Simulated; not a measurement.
# Mg_Ga in GaN (F-43m): charge-transition levels and formation energies, part 2 of 2

Wanted: the transition levels of a substitutional impurity in GaN (F-43m), from a cell of 54 host atoms with 1 Ga taken out and 1 Mg put in.

Place-levels on r2SCAN runs: charge-transition levels and formation energies with image-charge correction and potential alignment at the atomic sites; PAW set soft_1.

So far: Set-up; Charge states.

### 3. Levels against the band edges, r2SCAN

A charged cell interacts with its images and the background, and its potential has another zero than the host's. place-levels removes the first by a point-charge model, screened by the static dielectric constant since the ions have relaxed around the charge, and the second by comparing potentials at atoms far from the defect.

The host is a run of the defect-free crystal in the same cutoffs, grids and k-points, so that basis and sampling errors cancel in part in the differences. The host is run in a cell of 2 atoms on a matching mesh. Its band edges are searched through the zone by a band path, so the gap is smaller than, or equal to, that on the mesh. Chemical potentials are energies per atom of Ga (alpha-Ga (Cmce)) and Mg (hcp), run with the same functional and cutoff.

File levels.point.yaml:

```yaml
host:
  run: host.point.run
states: [qm1.point.run, q0_M1.point.run, qp1.point.run, qp1_M2.point.run]
geometry_from:
  qm1.point.run: qm1.relax.run
  q0_M1.point.run: q0_M1.relax.run
  qp1.point.run: qp1.relax_smeared.run
  qp1_M2.point.run: qp1_M2.relax.run
  host.point.run: host.relax.run
chemical_potentials:
  Ga:
    energy: -3790.270342
    dataset: <sha256 of the dataset>
  Mg:
    energy: -1926.407918
    dataset: "<sha256 of the dataset>"
epsilon: 6.0
static_epsilon: 10.56
vertical:
  - { from: qm1.point.run, to: qm1.point_neutral.run }
  - { from: qp1.point.run, to: qp1.point_neutral.run }
  - { from: qp1_M2.point.run, to: qp1_M2.point_neutral.run }
```

Command:

```
$ dft place-levels levels.point.yaml -- --threads 4 --pin off --max-ram 15073MiB
```

Log:

```text
[... repeated set-up lines and file paths are left out, and long positions are rounded to six places ...]
(+1/0) 0.000 eV above the valence edge (-0.201 eV without the band-filling correction), 2.168 eV under the conduction edge
(0/-1) 0.154 eV above the valence edge, 2.014 eV under the conduction edge
formation energy of charge +1: +1.333 eV with the Fermi level at the valence edge
formation energy of charge 0: +1.333 eV with the Fermi level at the valence edge
formation energy of charge -1: +1.487 eV with the Fermi level at the valence edge
vertical -1 to 0: no energy, since no alignment is typed
  the change from vertical[0].from (qm1.point.run) to vertical[0].to (qm1.point_neutral.run): by its potential at epsilon 6 it stands at 0.425 0.758 0.757, with an rms radius of about 4.0 Å (2.3 2.3 2.3 Å across the planes of the cell's vectors); [...]
vertical +1 to 0: no energy, since no alignment is typed
  the change from vertical[1].from (qp1.point.run) to vertical[1].to (qp1.point_neutral.run): by its potential at epsilon 6 it stands at 0.459 0.793 0.795, with an rms radius of about 5.1 Å (2.9 2.9 2.9 Å across the planes of the cell's vectors); [...]
vertical +1 to 0: no energy, since no alignment is typed
  the change from vertical[2].from (qp1_M2.point.run) to vertical[2].to (qp1_M2.point_neutral.run): by its potential at epsilon 6 it stands at 0.437 0.772 0.772, with an rms radius of about 2.9 Å (1.7 1.7 1.7 Å across the planes of the cell's vectors); [...]
  edges by r2scan, gap 2.168 eV; the host is sampled to repeats of 19.08 Å
  the defect's cells are sampled to repeats of 19.08 Å, like sampling
  charge +1: -110906.2119 eV with its correction of -0.082 eV, at epsilon 10.56, aligned at sites: -0.3140 eV, mean over 19 atomic sites at or beyond 4.77 Å from the defect at [0.3333, 0.6667, 0.6667], with +0.000000 for the charge's moments and without [...]
  states[2] (qp1.point.run): levels filled in part (TS 0.010 eV): its energy is of no whole electron's
  charge 0: +0.000 eV for its dipole among its images, +0.000 omitted
  states[1] (q0_M1.point.run): levels filled in part (TS 0.005 eV): its energy is of no whole electron's
  charge -1: -110887.3600 eV with its correction of +0.307 eV, at epsilon 10.56, aligned at sites: -0.0755 eV, mean over 19 atomic sites at or beyond 4.77 Å from the defect at [0.3333, 0.6667, 0.6667], with +0.000000 for the charge's moments and without [...]
  charge +1: states[3] (qp1_M2.point.run) stands 0.068 eV higher, with a moment of 2.00 μB against 0.00
  of states[2] (qp1.point.run): it parts from the run at its places by a charge that spreads by about 2.9 Å along one vector (1.3 Å or more is wide), by its potential at epsilon 6, taken for that of held ions (one typed too small widens it), where the cell [...]
  of states[1] (q0_M1.point.run): its moments are held at its close (magnetization.spin_locking), by a field of 0.002 eV a Bohr magneton, and its energy and levels are of the state that this holds: a run that lets them go can end lower; [...]
  of states[0] (qm1.point.run): it parts from the run at its places by a charge that spreads by about 2.3 Å along one vector (1.3 Å or more is wide), by its potential at epsilon 6, taken for that of held ions (one typed too small widens it), where the cell [...]
  of states[3] (qp1_M2.point.run): it parts from the run at its places by a charge that spreads by about 1.7 Å along one vector (1.3 Å or more is wide), by its potential at epsilon 6, taken for that of held ions (one typed too small widens it), where the cell [...]
  of vertical[0].from (qm1.point.run): it parts from the run at its places by a charge that spreads by about 2.3 Å along one vector (1.3 Å or more is wide), by its potential at epsilon 6, taken for that of held ions (one typed too small widens it), where the [...]
  vertical[0].to (qm1.point_neutral.run): levels filled in part (TS 0.005 eV): its energy is of no whole electron's
  of vertical[0].to (qm1.point_neutral.run): its moments are held at its close (magnetization.spin_locking), by a field of 0.018 eV a Bohr magneton, and its energy and levels are of the state that this holds: a run that lets them go can end lower; [...]
  vertical[1].from (qp1.point.run): levels filled in part (TS 0.010 eV): its energy is of no whole electron's
  of vertical[1].from (qp1.point.run): it parts from the run at its places by a charge that spreads by about 2.9 Å along one vector (1.3 Å or more is wide), by its potential at epsilon 6, taken for that of held ions (one typed too small widens it), where the [...]
  vertical[1].to (qp1.point_neutral.run): levels filled in part (TS 0.005 eV): its energy is of no whole electron's
  of vertical[1].to (qp1.point_neutral.run): stability_check_not_made
  of vertical[2].from (qp1_M2.point.run): its moments are held at its close (magnetization.spin_locking), by a field of 0.025 eV a Bohr magneton, and its energy and levels are of the state that this holds: a run that lets them go can end lower; [...]
  vertical[2].to (qp1_M2.point_neutral.run): levels filled in part (TS 0.005 eV): its energy is of no whole electron's
  of vertical[2].to (qp1_M2.point_neutral.run): it set out from the moments of a save, which an earlier run chose (saved_moments_taken); stability_check_not_made
```

The job ended after 0.45 s (4 threads of Arm Neoverse V1, shared host).

Levels between the charges placed, in eV above the valence top:

|  | gap (eV) | (+1/0) | (0/−1) |
| --- | --- | --- | --- |
| r2SCAN | 2.17 | 0.00 | 0.15 |

Corrections by state:

| charge | moment (μB) | image terms and alignment (eV) | band filling (eV) | ε used | over the lowest of its charge, as the program ranks them, band filling apart (eV) |
| --- | --- | --- | --- | --- | --- |
| +1 | 0.0 | -0.082 | -0.201 | 10.56 | 0.000 |
| 0 | 1.0 | 0.000 | - | - | 0.000 |
| −1 | 0.0 | 0.307 | - | 10.56 | 0.000 |
| +1 | 2.0 | -0.056 | - | 10.56 | 0.068 |

The charged structures listed were also run neutral, and place-levels reads from each pair, by the potential or the spins, how wide the charge is by which they differ; that can be the carrier of either run.

| charge | rms radius (Å) | spread where it is widest against the cell (Å) | wide from (Å) | reading |
| --- | --- | --- | --- | --- |
| +1 | 5.1 | 2.94 | 1.35 | wide |
| −1 | 4.0 | 2.29 | 1.35 | wide |

The neutral runs of these pairs need not share the spin of the lowest neutral state, and very wide values only mean spread over the cell.

From the program's caveats on the states, each cut to its opening words:

- charge +1: it parts from the run at its places by a charge that spreads by about 2.9 Å along one vector (1.3 Å or more is wide), by its potential at epsilon 6, taken for [...]
- charge +1: a band-filling correction moves a carrier to the host's band edge, which changes its energy by -0.201 eV
- charge 0 (1 μB): its moments are held at its close (magnetization.spin_locking), by a field of 0.002 eV a Bohr magneton, and its energy and levels are of the state that this [...]
- charge 0 (1 μB), +1 (2 μB): flagged: stability check not made
- charge −1: it parts from the run at its places by a charge that spreads by about 2.3 Å along one vector (1.3 Å or more is wide), by its potential at epsilon 6, taken for [...]
- charge −1: its alignment with the host at atomic sites is doubtful: the mean over the far sites moves by +0.1306 eV from their farther parts to their nearer, more than [...]
- charge +1 (2 μB): it parts from the run at its places by a charge that spreads by about 1.7 Å along one vector (1.3 Å or more is wide), by its potential at epsilon 6, taken for [...]
- charge +1 (2 μB): its alignment with the host at atomic sites is doubtful: the mean over the far sites moves by -0.0880 eV from their farther parts to their nearer, more than [...]
- charge +1 (2 μB): its moments are held at its close (magnetization.spin_locking), by a field of 0.025 eV a Bohr magneton, and its energy and levels are of the state that this [...]

The host's formation energy from the elements is -0.646 eV per atom; it sets how far the chemical potentials can move.

Limit set by the element alone; other compounds of these elements are not counted. Chemical potentials from the elements' reference states: Ga 0.00 eV, N -1.29 eV, Mg 0.00 eV. Formation energy by charge state (Ga-rich; gap 2.17 eV):

| charge | at valence top (eV) | at conduction bottom (eV) | correction included (eV) |
| --- | --- | --- | --- |
| +1 | 1.33 | 3.50 | -0.28 |
| 0 | 1.33 | 1.33 | 0.00 |
| −1 | 1.49 | -0.68 | 0.31 |

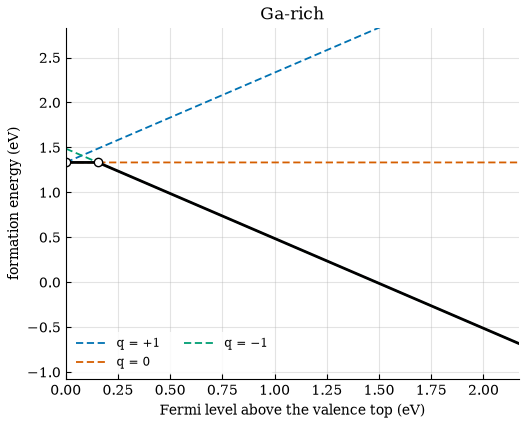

Formation energy against Fermi level; the thick line follows the lowest charge state and circles mark the transition levels.

Limit set by the element alone; other compounds of these elements are not counted. Chemical potentials from the elements' reference states: N 0.00 eV, Ga -1.29 eV, Mg 0.00 eV. Formation energy by charge state (N-rich; gap 2.17 eV):

| charge | at valence top (eV) | at conduction bottom (eV) | correction included (eV) |
| --- | --- | --- | --- |
| +1 | 0.04 | 2.21 | -0.28 |
| 0 | 0.04 | 0.04 | 0.00 |
| −1 | 0.20 | -1.97 | 0.31 |

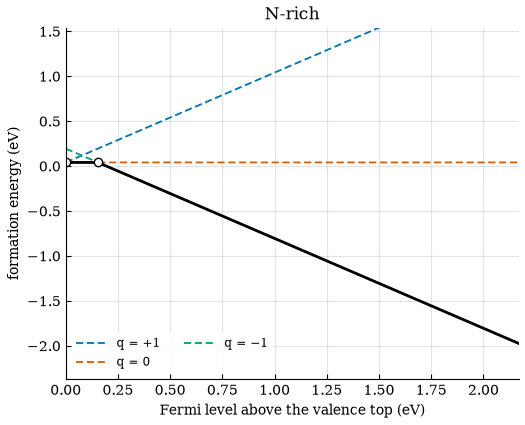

Formation energy against Fermi level; the thick line follows the lowest charge state and circles mark the transition levels.

Charge transition levels, in eV, zero at the valence-band top of the host:

|  | conduction bottom | valence top |
| --- | --- | --- |
| Mg_Ga | 2.17 | 0.00 |

|  | level | energy (eV) |
| --- | --- | --- |
| Mg_Ga | (+1/0) | 0.00 |
| Mg_Ga | (0/−1) | 0.15 |

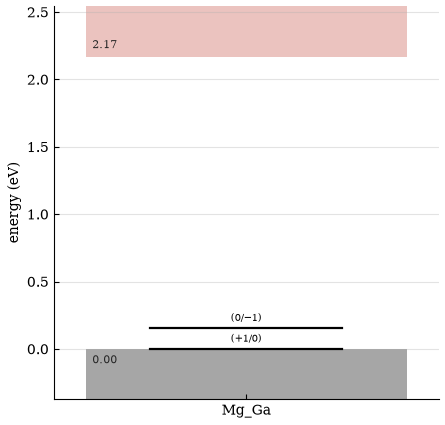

Charge transition levels. Shaded: valence and conduction bands.

### 4. What came out

| Item | Value |
| --- | --- |
| gap of the host | 2.17 eV (r2SCAN) |
| level (plus 1/0) | 0.00 eV above the valence top (-0.20 eV above the valence top without the band-filling term) |
| level (0/minus 1) | 0.15 eV above the valence top |
| lowest of the charges placed, just above the valence top (0.02 eV) | 0 |
| lowest of the charges placed, just below the conduction bottom (0.02 eV) | −1 |
| lowest formation energy at mid-gap of the charges run, Ga-rich | 0.40 eV |
| lowest formation energy at mid-gap of the charges run, N-rich | -0.89 eV |

**Reading.** Of the charges placed (−1, 0 and +1), the lowest changes at 0.15 eV (0/−1) above the valence top, in a gap of 2.17 eV. (0/−1) lies nearer to a band edge than the share of the finite-size correction in it (0.31 eV), and that correction holds for a localised charge alone. Charges below −1 were not placed, so these runs say nothing of levels that involve them. States placed: +1 at 0 μB and 2 μB; 0 at 1 μB; −1 at 0 μB. Other spin states or structures, where not listed, weren't placed. The program finds carriers beyond a band edge of the host and adds a band-filling term at charge +1 (-0.20 eV); steps to such a charge show no bound level, and a defect level inside a band would be read the same way. The single point of charge 0 ended up to 0.04 eV away from the relaxation's own energy, in another electronic state for which the structure isn't relaxed; levels and gains that use it carry that error. Mg is taken at its element; compounds, which aren't counted here, bound the chemical potentials and would shift these formation energies. The program doubts the alignment of potentials for at least one state, a sign that the cell is small. What this leaves open: r2SCAN makes the gap too small and tends to spread out bound carriers; where a gas molecule sets a chemical potential or the host's formation energy, its binding is uncorrected.

[Logs are printed without paths, hosts, clocks, repeated set-up lines and the standing remarks that a program may print on its own settings, such as how far it seeks lower states.]

[Hosts, paths, dates, database ids (printed as entryN), source tags and the programs' standing remarks are cut or masked in the printed files.]

[Where a table of states has a column of steps, it counts the stored structures, which are thinned; the runs took as many ionic steps or more.]

[A defect's name tells the site on which it was built; relaxed atoms can leave that site.]

[For some hosts the program warned that the k-mesh of the response run may be too coarse for force constants and the static dielectric constant; such warnings are not shown here.]
